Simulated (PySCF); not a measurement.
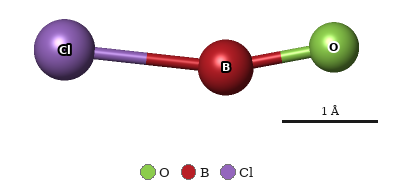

*The structure as given in the input (ball-and-stick view, seen on its broad side).*

**Run report: BClO, geometry relaxation (part 1 of 4)**

The run: geometry relaxation of BClO (boron chloride oxide). Method and program: mPWPW91/4-31G, RKS, C-PCM solvent dichloromethane (PySCF 2.14.0).

The atoms were displaced at random from an optimised geometry.

The input (calc.py):
```python
from pyscf import gto, dft, solvent
from pyscf.geomopt.geometric_solver import kernel as optimise

mol = gto.M(
    atom=[
    ('O', (0.929196, 0.684995, 0.587550)),
    ('B', (0.212609, -0.020490, 0.011271)),
    ('Cl', (-1.155590, -0.676769, -0.771111)),
],
    cart=True,
    max_memory=1860,
    verbose=4,
    spin=0,
    basis='4-31g',
)

myscf = dft.RKS(mol, xc='mpw91,pw91')
myscf = myscf.PCM()
myscf.with_solvent.method = 'C-PCM'
myscf.with_solvent.eps = 8.93  # dichloromethane
converged, mol_eq = optimise(myscf, maxsteps=100, coordsys='cart')
print('converged:', converged)
print(mol_eq.tostring())

myscf.reset(mol_eq)
mol = mol_eq
myscf.kernel()
e_tot = myscf.e_tot
print('E(%s) = %.9f' % ('MPWPW91', e_tot))
myscf.analyze()
```

Hardware: 1 thread of AMD EPYC (Zen 3), 24 GiB of memory available, shared host.

Launched with:
```bash
OMP_NUM_THREADS=1 python calc.py
```

What the program printed:
```
PySCF version 2.14.0

[INPUT] num. atoms = 3
[INPUT] num. electrons = 30
[INPUT] charge = 0
[INPUT] spin (= nelec alpha-beta = 2S) = 0
[INPUT] symmetry False subgroup None
[INPUT] Mole.unit = angstrom
[INPUT] Cartesian GTO integrals (6d 10f)
[INPUT] Symbol           X                Y                Z      unit          X                Y                Z       unit  Magmom
[INPUT]  1 O      0.929196000000   0.684995000000   0.587550000000 AA    1.755925956041   1.294452946696   1.110308584488 Bohr   0.0
[INPUT]  2 B      0.212609000000  -0.020490000000   0.011271000000 AA    0.401772781618  -0.038720488292   0.021299103150 Bohr   0.0
[INPUT]  3 Cl    -1.155590000000  -0.676769000000  -0.771111000000 AA   -2.183748612286  -1.278908059596  -1.457188601639 Bohr   0.0

nuclear repulsion = 69.9798098927675
number of shells = 17
number of NR pGTOs = 76
number of NR cGTOs = 31
basis = 4-31g
ecp = {}
Create scanner for <class 'pyscf.solvent.grad.pcm.PCMGradients'>
Create scanner for <class 'pyscf.solvent._attach_solvent.PCMRKS'>

#|     Arguments passed to driver run_optimizer():      |#
coordsys                  cart
customengine              <pyscf.geomopt.geometric_solver.PySCFEngine object>
maxiter                   100
----------------------------------------------------------
Custom engine selected.
Bonds will be generated from interatomic distances less than 1.20 times sum of covalent radii
9 Cartesian coordinates being used
Internal coordinate system (atoms numbered from 1):
Cartesian-X 1
Cartesian-Y 1
Cartesian-Z 1
Cartesian-X 2
Cartesian-Y 2
Cartesian-Z 2
Cartesian-X 3
Cartesian-Y 3
Cartesian-Z 3
<class 'geometric.internal.CartesianX'> : 3
<class 'geometric.internal.CartesianY'> : 3
<class 'geometric.internal.CartesianZ'> : 3
> ===== Optimization Info: ====
> Job type: Energy minimization
> Maximum number of optimization cycles: 100
> Initial / maximum trust radius (Angstrom): 0.100 / 0.300
> Convergence Criteria:
> Will converge when all 5 criteria are reached:
>  |Delta-E| < 1.00e-06
>  RMS-Grad  < 3.00e-04
>  Max-Grad  < 4.50e-04
>  RMS-Disp  < 1.20e-03
>  Max-Disp  < 1.80e-03
> === End Optimization Info ===

Geometry optimization cycle 1
Cartesian coordinates (Angstrom)
 Atom        New coordinates             dX        dY        dZ
   O   0.929196   0.684995   0.587550   -0.000000  0.000000  0.000000
   B   0.212609  -0.020490   0.011271    0.000000  0.000000  0.000000
  Cl  -1.155590  -0.676769  -0.771111    0.000000  0.000000  0.000000

WARN: Mole.unit (angstrom) is changed to Bohr

New geometry
   1 O      0.929196000000   0.684995000000   0.587550000000 AA    1.755925956041   1.294452946696   1.110308584488 Bohr
   2 B      0.212609000000  -0.020490000000   0.011271000000 AA    0.401772781618  -0.038720488292   0.021299103150 Bohr
   3 Cl    -1.155590000000  -0.676769000000  -0.771111000000 AA   -2.183748612286  -1.278908059596  -1.457188601639 Bohr

******** <class 'pyscf.scf.hf.PCMRKS_Scanner'> ********
method = PCMRKS_Scanner
initial guess = minao
damping factor = 0
level_shift factor = 0
DIIS = <class 'pyscf.scf.diis.CDIIS'>
diis_start_cycle = 1
diis_space = 8
diis_damp = 0
SCF conv_tol = 1e-09
SCF conv_tol_grad = None
SCF max_cycles = 50
direct_scf = True
direct_scf_tol = 1e-13
XC library pyscf.dft.libxc version 7.0.0
    S. Lehtola, C. Steigemann, M. J.T. Oliveira, and M. A.L. Marques.,  SoftwareX 7, 1–5 (2018)
XC functionals = mpw91,pw91
    J. P. Perdew. In P. Ziesche and H. Eschrig, editors, Proceedings of the 75. WE-Heraeus-Seminar and 21st Annual International Symposium on Electronic Structure of Solids, 11. Berlin, 1991. Akademie Verlag.
    J. P. Perdew, J. A. Chevary, S. H. Vosko, K. A. Jackson, M. R. Pederson, D. J. Singh, and C. Fiolhais.,  Phys. Rev. B 46, 6671 (1992)
    J. P. Perdew, J. A. Chevary, S. H. Vosko, K. A. Jackson, M. R. Pederson, D. J. Singh, and C. Fiolhais.,  Phys. Rev. B 48, 4978 (1993)
radial grids:
    Treutler-Ahlrichs [JCP 102, 346 (1995); DOI:10.1063/1.469408] (M4) radial grids

becke partition: Becke, JCP 88, 2547 (1988); DOI:10.1063/1.454033
pruning grids: <function nwchem_prune>
grids dens level: 3
symmetrized grids: False
atomic radii adjust function: <function treutler_atomic_radii_adjust>
small_rho_cutoff = 0
******** <class 'pyscf.solvent.pcm.PCM'> (In testing) ********

WARN: PCM is an experimental feature. It is still in testing.
Features and APIs may be changed in the future.

lebedev_order = 29 (302 grids per sphere)
eps = 8.93
frozen = False
Set gradient conv threshold to 3.16228e-05
Initial guess from minao.
tot grids = 47008
PCM E_diel = -0.000196466087597415
Solvent Energy = -0.000196466087597415
init E= -559.989493534678
  HOMO = -0.349817517446139  LUMO = -0.0692261521474025  gap/eV = 7.63528
PCM E_diel = -0.0185631170316253
Solvent Energy = -0.0185631170316253
cycle= 1 E= -559.526317751551  delta_E= 0.463  |g|= 0.946  |ddm|= 2.18
  HOMO = -0.142000565450887  LUMO = -0.017334992179002  gap/eV = 3.39232
PCM E_diel = -0.0894095733419695
Solvent Energy = -0.0894095733419695
cycle= 2 E= -557.896427687256  delta_E= 1.63  |g|= 2.71  |ddm|=  2.8
  HOMO = -0.292123660835805  LUMO = -0.0278500524048781  gap/eV = 7.19125
PCM E_diel = -0.00734252997124672
Solvent Energy = -0.00734252997124672
cycle= 3 E= -559.697431594987  delta_E= -1.8  |g|= 0.166  |ddm|= 2.44
  HOMO = -0.319831727355763  LUMO = -0.0542335622013856  gap/eV = 7.22729
PCM E_diel = -0.00370794645221445
Solvent Energy = -0.00370794645221445
cycle= 4 E= -559.703717187994  delta_E= -0.00629  |g|= 0.0821  |ddm|= 0.252
  HOMO = -0.311059457275682  LUMO = -0.0518906274990811  gap/eV = 7.05234
PCM E_diel = -0.00392540482233248
Solvent Energy = -0.00392540482233248
cycle= 5 E= -559.705337413369  delta_E= -0.00162  |g|= 0.0209  |ddm|= 0.102
  HOMO = -0.310071470976751  LUMO = -0.0488167610754959  gap/eV = 7.10910
PCM E_diel = -0.00399509944872238
Solvent Energy = -0.00399509944872238
cycle= 6 E= -559.705475825128  delta_E= -0.000138  |g|= 0.00348  |ddm|= 0.0257
  HOMO = -0.310226203964873  LUMO = -0.0490326837583179  gap/eV = 7.10744
PCM E_diel = -0.00403619923962351
Solvent Energy = -0.00403619923962351
cycle= 7 E= -559.705478933061  delta_E= -3.11e-06  |g|= 0.000328  |ddm|= 0.00357
  HOMO = -0.310236536185513  LUMO = -0.0490300300073867  gap/eV = 7.10779
PCM E_diel = -0.00403840557623685
Solvent Energy = -0.00403840557623685
cycle= 8 E= -559.705478956958  delta_E= -2.39e-08  |g|= 6.51e-05  |ddm|= 0.000257
  HOMO = -0.310238183317753  LUMO = -0.0490289891951967  gap/eV = 7.10786
PCM E_diel = -0.00403904369261907
Solvent Energy = -0.00403904369261907
cycle= 9 E= -559.7054789578  delta_E= -8.41e-10  |g|= 1.17e-05  |ddm|= 3.48e-05
  HOMO = -0.310239299308209  LUMO = -0.0490290190344744  gap/eV = 7.10789
PCM E_diel = -0.00403957356706722
Solvent Energy = -0.00403957356706722
Extra cycle  E= -559.705478957599  delta_E= 2.01e-10  |g|= 3.4e-05  |ddm|= 2.86e-05
converged SCF energy = -559.705478957599

******** <class 'pyscf.grad.rhf.PCMGradients_Scanner'> for <class 'pyscf.scf.hf.PCMRKS_Scanner'> ********
unit = Eh/Bohr
grid_response = False
--------------- PCMRKS_Scanner (+PCM) gradients ---------------
         x                y                z
0 O    -0.0986681663    -0.0800159622    -0.0715308753
1 B     0.0958845721     0.0696939841     0.0657449242
2 Cl     0.0027766639     0.0103333349     0.0057018188
----------------------------------------------
cycle 1: E = -559.705478958  dE = -559.705  norm(grad) = 0.199437
Step    0 : Gradient = 1.151e-01/1.458e-01 (rms/max) Energy = -559.7054789576
Hessian Eigenvalues: 5.00000e-01 5.00000e-01 5.00000e-01 ... 5.00000e-01 5.00000e-01 5.00000e-01

Geometry optimization cycle 2
Cartesian coordinates (Angstrom)
 Atom        New coordinates             dX        dY        dZ
   O   1.014886   0.754486   0.649672    0.085690  0.069491  0.062122
   B   0.129336  -0.081017  -0.045827   -0.083273 -0.060527 -0.057098
  Cl  -1.158001  -0.685743  -0.776063   -0.002411 -0.008974 -0.004952
New geometry
   1 O      1.014886354993   0.754486472918   0.649672428390 AA    1.917857258494   1.425772798503   1.227702960338 Bohr
   2 B      0.129336113455  -0.081017143227  -0.045826502665 AA    0.244409832446  -0.153100212093  -0.086599539283 Bohr
   3 Cl    -1.158001449618  -0.685743192645  -0.776062859330 AA   -2.188305591628  -1.295866825884  -1.466546259581 Bohr

******** <class 'pyscf.scf.hf.PCMRKS_Scanner'> ********
method = PCMRKS_Scanner
initial guess = minao
damping factor = 0
level_shift factor = 0
DIIS = <class 'pyscf.scf.diis.CDIIS'>
diis_start_cycle = 1
diis_space = 8
diis_damp = 0
SCF conv_tol = 1e-09
SCF conv_tol_grad = None
SCF max_cycles = 50
direct_scf = True
direct_scf_tol = 1e-13
XC library pyscf.dft.libxc version 7.0.0
    S. Lehtola, C. Steigemann, M. J.T. Oliveira, and M. A.L. Marques.,  SoftwareX 7, 1–5 (2018)
XC functionals = mpw91,pw91
    J. P. Perdew. In P. Ziesche and H. Eschrig, editors, Proceedings of the 75. WE-Heraeus-Seminar and 21st Annual International Symposium on Electronic Structure of Solids, 11. Berlin, 1991. Akademie Verlag.
    J. P. Perdew, J. A. Chevary, S. H. Vosko, K. A. Jackson, M. R. Pederson, D. J. Singh, and C. Fiolhais.,  Phys. Rev. B 46, 6671 (1992)
    J. P. Perdew, J. A. Chevary, S. H. Vosko, K. A. Jackson, M. R. Pederson, D. J. Singh, and C. Fiolhais.,  Phys. Rev. B 48, 4978 (1993)
radial grids:
    Treutler-Ahlrichs [JCP 102, 346 (1995); DOI:10.1063/1.469408] (M4) radial grids

becke partition: Becke, JCP 88, 2547 (1988); DOI:10.1063/1.454033
pruning grids: <function nwchem_prune>
grids dens level: 3
symmetrized grids: False
atomic radii adjust function: <function treutler_atomic_radii_adjust>
small_rho_cutoff = 0
******** <class 'pyscf.solvent.pcm.PCM'> (In testing) ********

WARN: PCM is an experimental feature. It is still in testing.
Features and APIs may be changed in the future.

lebedev_order = 29 (302 grids per sphere)
eps = 8.93
frozen = False
Set gradient conv threshold to 3.16228e-05
tot grids = 47008
PCM E_diel = -0.011540749178726
Solvent Energy = -0.011540749178726
init E= -559.553379805191
  HOMO = -0.344768471602482  LUMO = -0.120055806677269  gap/eV = 6.11474
PCM E_diel = -0.0258860314448231
Solvent Energy = -0.0258860314448231
cycle= 1 E= -559.612859997817  delta_E= -0.0595  |g|= 0.519  |ddm|= 0.687
  HOMO = -0.169569718569454  LUMO = -0.0112782965624376  gap/eV = 4.30733
PCM E_diel = -0.0623283813865211
Solvent Energy = -0.0623283813865211
cycle= 2 E= -558.562382299773  delta_E= 1.05  |g|= 2.15  |ddm|= 2.05
  HOMO = -0.25952089686193  LUMO = -0.0424033515844919  gap/eV = 5.90807
PCM E_diel = -0.00997479691741488
Solvent Energy = -0.00997479691741488
cycle= 3 E= -559.660842806388  delta_E= -1.1  |g|= 0.247  |ddm|= 1.68
  HOMO = -0.271987647331264  LUMO = -0.0675613006945146  gap/eV = 5.56272
PCM E_diel = -0.00748276936546142
Solvent Energy = -0.00748276936546142
cycle= 4 E= -559.679174084716  delta_E= -0.0183  |g|= 0.0676  |ddm|= 0.305
  HOMO = -0.275636446424169  LUMO = -0.0710944985853335  gap/eV = 5.56587
PCM E_diel = -0.00713307835440056
Solvent Energy = -0.00713307835440056
cycle= 5 E= -559.680176499027  delta_E= -0.001  |g|= 0.0172  |ddm|= 0.0621
  HOMO = -0.274511643805607  LUMO = -0.0691167852428203  gap/eV = 5.58908
PCM E_diel = -0.00744221698019751
Solvent Energy = -0.00744221698019751
cycle= 6 E= -559.680253369197  delta_E= -7.69e-05  |g|= 0.00445  |ddm|= 0.0136
  HOMO = -0.274848839561035  LUMO = -0.069189833672552  gap/eV = 5.59627
PCM E_diel = -0.00754065699319408
Solvent Energy = -0.00754065699319408
cycle= 7 E= -559.680257818074  delta_E= -4.45e-06  |g|= 0.000301  |ddm|= 0.00316
  HOMO = -0.274870780280036  LUMO = -0.0692000453386541  gap/eV = 5.59659
PCM E_diel = -0.00754584872431423
Solvent Energy = -0.00754584872431423
cycle= 8 E= -559.680257837571  delta_E= -1.95e-08  |g|= 3.93e-05  |ddm|= 0.00021
  HOMO = -0.274873921217312  LUMO = -0.0692002910862475  gap/eV = 5.59666
PCM E_diel = -0.00754674877682024
Solvent Energy = -0.00754674877682024
cycle= 9 E= -559.680257837959  delta_E= -3.88e-10  |g|= 1.86e-06  |ddm|= 3.48e-05
  HOMO = -0.274874510233633  LUMO = -0.0692006573295105  gap/eV = 5.59667
PCM E_diel = -0.00754691890699037
Solvent Energy = -0.00754691890699037
Extra cycle  E= -559.680257837954  delta_E= 5.57e-12  |g|= 5.76e-06  |ddm|= 6.46e-06
converged SCF energy = -559.680257837954

******** <class 'pyscf.grad.rhf.PCMGradients_Scanner'> for <class 'pyscf.scf.hf.PCMRKS_Scanner'> ********
unit = Eh/Bohr
grid_response = False
--------------- PCMRKS_Scanner (+PCM) gradients ---------------
         x                y                z
0 O     0.0869834188     0.0935957714     0.0735630943
1 B    -0.1452126681    -0.1288928626    -0.1103044151
2 Cl     0.0582131891     0.0352996651     0.0366438374
----------------------------------------------
cycle 2: E = -559.680257838  dE = 0.0252211  norm(grad) = 0.278536
Step    1 : Displace = 1.000e-01/1.266e-01 (rms/max) Trust = 1.000e-01 (=) Grad = 1.608e-01/2.233e-01 (rms/max) E (change) = -559.6802578380 (+2.522e-02) Quality = -0.655
Along Cartesian-X 1 0.495
Hessian Eigenvalues: 4.57547e-01 5.00000e-01 5.00000e-01 ... 5.00000e-01 5.00000e-01 1.51556e+00

Geometry optimization cycle 3
Cartesian coordinates (Angstrom)
 Atom        New coordinates             dX        dY        dZ
   O   0.992346   0.727493   0.629362   -0.022541 -0.026993 -0.020311
   B   0.174176  -0.039602  -0.011023    0.044840  0.041415  0.034803
  Cl  -1.180294  -0.700167  -0.790510   -0.022292 -0.014424 -0.014447
New geometry
   1 O      0.992345754912   0.727493098059   0.629361625380 AA    1.875261697659   1.374762712843   1.189321105279 Bohr
   2 B      0.174175892025  -0.039602173116  -0.011023368731 AA    0.329144733429  -0.074837261126  -0.020831147872 Bohr
   3 Cl    -1.180293832275  -0.700166950251  -0.790509534507 AA   -2.230432089513  -1.323123777447  -1.493846519075 Bohr

******** <class 'pyscf.scf.hf.PCMRKS_Scanner'> ********
method = PCMRKS_Scanner
initial guess = minao
damping factor = 0
level_shift factor = 0
DIIS = <class 'pyscf.scf.diis.CDIIS'>
diis_start_cycle = 1
diis_space = 8
diis_damp = 0
SCF conv_tol = 1e-09
SCF conv_tol_grad = None
SCF max_cycles = 50
direct_scf = True
direct_scf_tol = 1e-13
XC library pyscf.dft.libxc version 7.0.0
    S. Lehtola, C. Steigemann, M. J.T. Oliveira, and M. A.L. Marques.,  SoftwareX 7, 1–5 (2018)
XC functionals = mpw91,pw91
    J. P. Perdew. In P. Ziesche and H. Eschrig, editors, Proceedings of the 75. WE-Heraeus-Seminar and 21st Annual International Symposium on Electronic Structure of Solids, 11. Berlin, 1991. Akademie Verlag.
    J. P. Perdew, J. A. Chevary, S. H. Vosko, K. A. Jackson, M. R. Pederson, D. J. Singh, and C. Fiolhais.,  Phys. Rev. B 46, 6671 (1992)
    J. P. Perdew, J. A. Chevary, S. H. Vosko, K. A. Jackson, M. R. Pederson, D. J. Singh, and C. Fiolhais.,  Phys. Rev. B 48, 4978 (1993)
radial grids:
    Treutler-Ahlrichs [JCP 102, 346 (1995); DOI:10.1063/1.469408] (M4) radial grids

becke partition: Becke, JCP 88, 2547 (1988); DOI:10.1063/1.454033
pruning grids: <function nwchem_prune>
grids dens level: 3
symmetrized grids: False
atomic radii adjust function: <function treutler_atomic_radii_adjust>
small_rho_cutoff = 0
******** <class 'pyscf.solvent.pcm.PCM'> (In testing) ********

WARN: PCM is an experimental feature. It is still in testing.
Features and APIs may be changed in the future.
```

The PySCF run behind this (3 atoms in its input) took 27 s (wall time) on one thread of AMD EPYC 7B13 (Zen 3). The machine was shared with other jobs.
